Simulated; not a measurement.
**Single-point calculation of Fe**

System: Fe (P-1, 2 atoms in the cell).
Method: DFT, PBE, PAW with the program's default frozen-core files, scalar-relativistic, spin-polarised.

The structure derives from a Materials Project entry. It belongs to a series of runs on one base structure; here: collinear moments without spin-orbit coupling, PAW files. Figures and captions count atoms from 1; the log counts them from 0 in places.

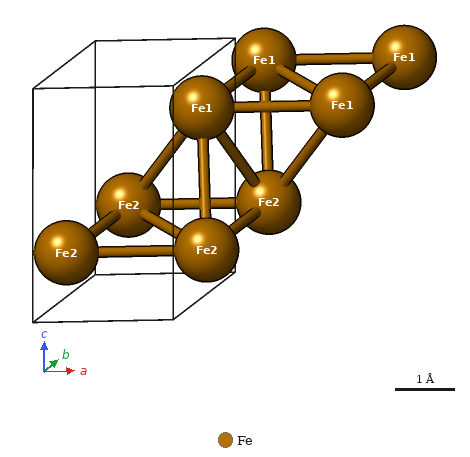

Fig. 1: The input geometry (ball-and-stick view of the cell of the calculation, repeated 2 × 2 × 1, seen slightly off an axis; atoms are numbered from 1 in the order of the input). Near neighbours in the crystal (not all of them lie inside the picture): Fe has 12 Fe at 2.42 to 2.69 Å.

### Input
```yaml
crystal:
  lattice:
    - [2.4153734936, 0.0, 0.0]
    - [1.2012560615, 2.3586740141, 0.0]
    - [0.0072576999, -0.0001609533, 4.2730867543]
  atoms:
    - { symbol: Fe, position: [0.86300463, 0.77051534, 0.7500009], spin: 3.0 }
    - { symbol: Fe, position: [0.13699537, 0.22948466, 0.2499991], spin: 3.0 }
magnetization:
  spin_polarized: true
kpoints:
  mp_grid: { grid: [10, 9, 5] }
scf:
  occupations: { method: fermi_dirac, width: 0.1 }
  lower_state_search: "off"
hamiltonian:
  xc: pbe
  pseudopotentials: { kind: paw }
output:
  forces: true
  stress: true
  eigenvalues: true
```

Launch command:
```bash
dft run input.yaml --threads 3 --pin off --max-ram 6144MiB --backend cpu --events-out ev --progress --plain --runs-dir out
```

### Output
```
Engine: dft, aarch64-unknown-linux-gnu
Pseudopotentials: kind: paw
Pseudopotential: Fe, paw, valence charge 16, recommended cutoff 420 eV (normal), Fe.paw
Functional definition: PBE
  parameter kappa = 0.804
  parameter beta = 0.06672455060314922
  exchange = pbe_x(kappa = kappa, mu = beta*pi^2/3)
  correlation = pbe_c(beta = beta)
Crystal: 2 atoms, lattice volume = 24.344 Å³
Basis set: ecut = 420 eV, 467 PW (Γ), exchange–correlation on 36×36×60 points (8 copies of the dense FFT grid, shifted against one another)
Bands: 23, of which v1, the nominal top of the filled ones, is band 16 counted from 1 (15 counted from 0)
Symmetry: 2 space group operations
Space group: P-1 (ITA 2), of the structure as read, at distance tolerance 2.9e-5 Å
Magnetic group: BNS 2.4 (UNI 4), of the structure as read, at distance tolerance 2.9e-5 Å
k-points: 226 of 450
Non-local potential: Fe, projectors of the file, l = 0: 3, l = 1: 2, l = 2: 3, l = 3: 1
PAW form: soft (Blöchl's): semilocal exchange-correlation on the pseudo side does not see the compensation charge
PAW one-centre angular grid: Fe, 590 points (default); XC on 64 Gauss nodes
Initial density: superposition of atomic densities (chi_scale 0.1, normalization cell)
Starting moments: Σ|m| = 6 μB on 2 of 2 sites
Initial wavefunctions: pseudopotential atomic-orbital guess
Functional: x = pbe(κ = 0.804, μ = 0.2195149727645171), c = pbe(β = 0.06672455060314922)
iter 1 solved again at ethr=9.91e-4 eV; its pass at ethr=3.10e-3 eV (dr2=3.17e-1 eV) is discarded
SCF iter   1: F=—  HF=-8960.588341 eV  |F-HF|=—  |Δ(HF+E_count)|=         —  Δρ=3.35e-2 (↑2.75e-2 ↓3.35e-2)  dr2=3.18e-1  dr2_m=7.96e-2  M=5.243 μB ∫|m|=5.306 μB  β_m=0.30  ethr=9.91e-4  ⟨swp⟩=1.0  Hψ=51541  notcnv=0
Mixer restart at iter 1: flushing history
preconditioner: auto → none  [metal: Δε(μ)=0.003 eV  Ē_g=8.444 eV  σ=0.100 eV  W_gap=0.01  n_scr=4 (ndim 8)  ℏωp=30.1 eV  f_vac=0.000  D(μ)=2.29/eV (n_scr^D=26)  sad-step TF]
spin-set hold released at iteration 1 (the charge has settled, or the pull on large starting moments outlasts its swing): the magnetisation degrees of freedom join the quasi-Newton model from the next iteration; the mixer history was flushed
SCF iter   2: F=—  HF=-8960.593599 eV  |F-HF|=—  |Δ(HF+E_count)|=   5.26e-3  Δρ=2.28e-2 (↑1.54e-2 ↓2.28e-2)  dr2=8.70e-2  dr2_m=4.74e-2  M=5.200 μB ∫|m|=5.290 μB  β_m=0.54  ethr=9.91e-4  ⟨swp⟩=2.0  Hψ=13193  notcnv=0
SCF iter   3: F=—  HF=-8960.644438 eV  |F-HF|=—  |Δ(HF+E_count)|=   5.08e-2  Δρ=1.12e-2 (↑1.12e-2 ↓9.70e-3)  dr2=4.15e-2  dr2_m=9.95e-3  M=5.059 μB ∫|m|=5.223 μB  β_m=0.51  ethr=2.72e-4  ⟨swp⟩=2.3  Hψ=17812  notcnv=0
SCF iter   4: F=—  HF=-8960.650748 eV  |F-HF|=—  |Δ(HF+E_count)|=   6.31e-3  Δρ=3.65e-3 (↑2.65e-3 ↓3.65e-3)  dr2=2.71e-3  dr2_m=8.81e-4  M=5.015 μB ∫|m|=5.218 μB  β_m=0.76  ethr=1.30e-4  ⟨swp⟩=2.2  Hψ=17827  notcnv=0  defer=3
SCF iter   5: F=—  HF=-8960.653672 eV  |F-HF|=—  |Δ(HF+E_count)|=   2.92e-3  Δρ=1.84e-3 (↑1.84e-3 ↓9.48e-4)  dr2=4.17e-4  dr2_m=3.33e-4  M=4.988 μB ∫|m|=5.197 μB  β_m=0.79  ethr=8.48e-6  ⟨swp⟩=2.0  Hψ=17583  notcnv=0  defer=3
SCF iter   6: F=—  HF=-8960.653922 eV  |F-HF|=—  |Δ(HF+E_count)|=   2.50e-4  Δρ=1.47e-3 (↑1.47e-3 ↓3.69e-4)  dr2=4.68e-4  dr2_m=9.20e-5  M=4.976 μB ∫|m|=5.188 μB  β_m=0.89  ethr=1.30e-6  ⟨swp⟩=1.4  Hψ=12519  notcnv=0  defer=3
SCF iter   7: F=—  HF=-8960.653842 eV  |F-HF|=—  |Δ(HF+E_count)|=   7.95e-5  Δρ=2.17e-4 (↑2.17e-4 ↓2.17e-4)  dr2=5.00e-6  dr2_m=7.01e-6  M=4.972 μB ∫|m|=5.185 μB  β_m=0.87  ethr=1.30e-6  ⟨swp⟩=2.1  Hψ=13553  notcnv=0  defer=3
SCF iter   8: F=—  HF=-8960.653842 eV  |F-HF|=—  |Δ(HF+E_count)|=   3.01e-8  Δρ=5.31e-5 (↑3.35e-5 ↓5.31e-5)  dr2=1.34e-6  dr2_m=9.86e-8  M=4.971 μB ∫|m|=5.183 μB  β_m=0.91  ethr=1.56e-8  ⟨swp⟩=2.3  Hψ=17356  notcnv=0  defer=3
SCF iter   9: F=—  HF=-8960.653843 eV  |F-HF|=—  |Δ(HF+E_count)|=   3.40e-7  Δρ=2.26e-5 (↑2.06e-5 ↓2.26e-5)  dr2=1.46e-6  dr2_m=1.14e-8  M=4.971 μB ∫|m|=5.183 μB  β_m=0.68  ethr=4.18e-9  ⟨swp⟩=2.0  Hψ=13893  notcnv=0  defer=3
SCF iter  10: F=-8960.653842 eV  HF=-8960.653842 eV  |F-HF|=4.69e-10  |Δ(HF+E_count)|=   4.24e-7  Δρ=6.30e-6 (↑6.30e-6 ↓4.97e-6)  dr2=6.17e-9  dr2_m=5.65e-9  M=4.971 μB ∫|m|=5.183 μB  ethr=3.13e-10  ⟨swp⟩=3.1  Hψ=37833  notcnv=0
SCF 1 converged in 10 iterations: F = -8960.653842 eV  dr2 = 6.17e-9
  greatest PAW one-centre occupation: 1.002 electrons in one spin orbital (limit 2), on the Fe atom at site 1 (counted from 0), in its partial waves of l = 1
```

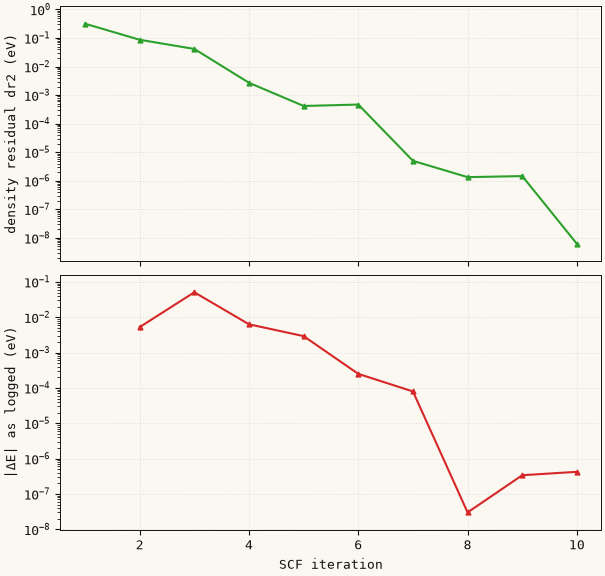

Fig. 2: Convergence of the self-consistent field: density residual dr2 and size of the energy change against the SCF iteration. The residual falls almost steadily, with no more than small rises.

```
SCF converged after 10 iterations
Magnetization: 4.9712 μB (18.4856 up, 13.5144 down)
Absolute magnetization: 5.1830 μB (∫|ρ↑−ρ↓|, with the PAW one-centre terms)
Spin contamination: 0.0844 ħ² per cell (⟨S²⟩ above its minimum at these occupations)
Per-site moments (μB) at R_I (Å): [(2.5085842392135715, 0.99634156611), (2.508584239213572, 0.99634156611)]
Free energy (F): -8960.653842 eV
Harris-Foulkes:  -8960.653842 eV  (|F-HF|=4.69e-10)
Internal energy: -8960.580597 eV  (E = F + TS)
E sigma→0 (E₀):  -8960.617219 eV
Entropy (-TS):   -0.073246 eV (-36.623 meV/atom)
Fermi energy:    17.257678 eV
--- Per-component energies (eV) ---
  E_band       = -465.114973
  E_kinetic    = 697.437441
  E_local      = -4310.917076  (includes V_loc(G=0)·N_el)
  E_nonlocal   = 440.974479
  E_hartree    = 1805.005390
  E_xc         = -234.232145
  E_vxc        = -301.509037  (∫ρ·V_xc dr)
  E_paw        = -2734.782787  (= ΣΔE_a)
  E_vpaw       = -601.118831  (= ΣTr[D̂ρ^β])
  E_aug_tail   = 0.001713  (compensation charges beyond the density's cutoff)
  E_ewald      = -4624.067613
  E_smearing   = -0.073246  (= −TS)
  E_closure    = -0.000000  (closes the sum)
  Σ components = -8960.653842   (vs F -8960.653842, Δ=0.00e0)
--- Forces (eV/Å), atoms counted from 1 ---
  atom   1  Fe    -0.02756675     0.06476356     0.00009896
  atom   2  Fe     0.02756675    -0.06476356    -0.00009896
  max |Σ_I F_I| component: 0.00e0 eV/Å
--- Stress (GPa, compression-positive) ---
       -3.396372      -0.495062       0.062208
       -0.495060      -4.245852       0.000815
        0.062207       0.000814      -3.040848
  P = ⅓ Tr σ = -3.5610 GPa (-35.610 kbar)
--- Band table (eV; the first three rows and the last of 452) ---
  k-point 0 ↑: bands = ["-70.9970", "-70.9459", "-37.1703", "-36.9460", "-36.8802", "-36.8599", "-36.7944", "-36.7857", "8.8524", "12.4253", "14.3567", "14.4432", "15.1285", "15.1383", "15.4808", "15.5339", "16.0038", "16.2189", "16.7989", "16.8212", "22.8849", "35.1936", "39.3791"]
  k-point 1 ↑: bands = ["-70.9922", "-70.9508", "-37.1416", "-36.9425", "-36.8871", "-36.8859", "-36.7936", "-36.7865", "9.2114", "12.2894", "14.3551", "14.4184", "15.0015", "15.2864", "15.3765", "15.4342", "15.7906", "16.1427", "16.3023", "16.6482", "24.7138", "35.6144", "36.9521"]
  k-point 2 ↑: bands = ["-70.9794", "-70.9636", "-37.0665", "-36.9757", "-36.9158", "-36.9005", "-36.7914", "-36.7887", "10.2148", "11.5184", "14.3894", "14.4384", "14.6236", "14.7095", "15.2713", "15.2968", "15.7773", "16.2583", "16.3300", "16.3878", "28.3941", "32.6586", "36.8173"]
  k-point 225 ↓: bands = ["-67.9762", "-67.9513", "-34.3650", "-34.3215", "-34.1409", "-34.0887", "-34.0186", "-33.9732", "14.0441", "14.7179", "15.1771", "15.9052", "17.1739", "17.5551", "18.2323", "19.1057", "19.2846", "19.6465", "20.1668", "22.5938", "26.1639", "26.9808", "30.7508"]
```

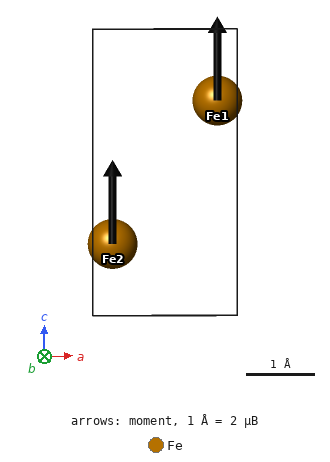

Fig. 3: Magnetic moments of the sites as black arrows (ball-and-stick view of the cell of the calculation, along the b axis; atoms are numbered from 1 in the order of the input); small moments hardly show. The run is collinear, so the axis drawn is arbitrary. Site moments: Fe1, Fe2 (2.51 μB). They are counted near the atoms and needn't add up to the moment of the cell.

### Summary

- outcome: converged
- space group (tolerance 0.01 Å): P-1 (2)
- electrons treated: 32
- free energy: −8960.6538 eV
- Fermi energy: 17.258 eV
- net moment of the cell: 4.97 μB
- integrated absolute moment: 5.18 μB
- pressure: −3.56 GPa
- largest force (length of the vector): 0.070 eV/Å
- hardware: 3 threads of Arm Neoverse V1, 24 GiB of memory available, shared host
- wall time: 7.3 s (CPU time 15 s)
- peak memory: 0.44 GiB
